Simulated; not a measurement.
# ZnSe: gap against strain, [110]

Stilleite (ZnSe) in the cubic space group F4̄3m, with a = 5.667 Å. The crystal was stretched or squeezed along [110] and left free in the directions perpendicular to that; bands by the unnamed code with r²SCAN and spin–orbit coupling. The gap is that between the band edges, searched over the whole zone.

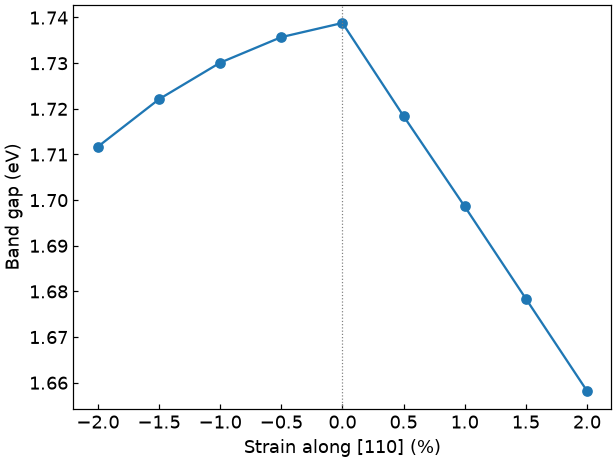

The gap is 1.74 eV without strain. At 0.5 % of compression it narrows by 3 meV, at 0.5 % of stretching it narrows by 20 meV. The two slopes differ since strain splits band edges that are degenerate in the cubic crystal. Gaps from r²SCAN tend to fall short of measured ones.

Values given without a source come from calculations.

Wall times in the study that this comes from, which may hold more runs than are used here (unnamed code, r2SCAN, spin-orbit, ZnSe, 2 atoms, k-mesh 6×6×6, cutoff 500 eV), all on 4 threads of Intel Xeon at 2.70GHz, shared host:

| run | dense mesh | runs | wall time |
| --- | --- | --- | --- |
| SCF | – | 2 | 7.6 to 7.9 s each |
| cell relaxation | – | 2 | 14 to 22 s each |
| SCF, dense-mesh levels and bands, from a saved state | 12×12×12 | 1 | 25 s |
| SCF and states at listed k-points, from a saved state | – | 9 | 21 to 31 s each |
| relaxation of atoms | – | 15 | 40 to 55 s each |
| SCF, dense-mesh levels and bands, from a saved state | 8×8×8 | 8 | 30 to 41 s each |

Each time is that of one step. Some steps read the files of earlier runs, which need not all be listed here.
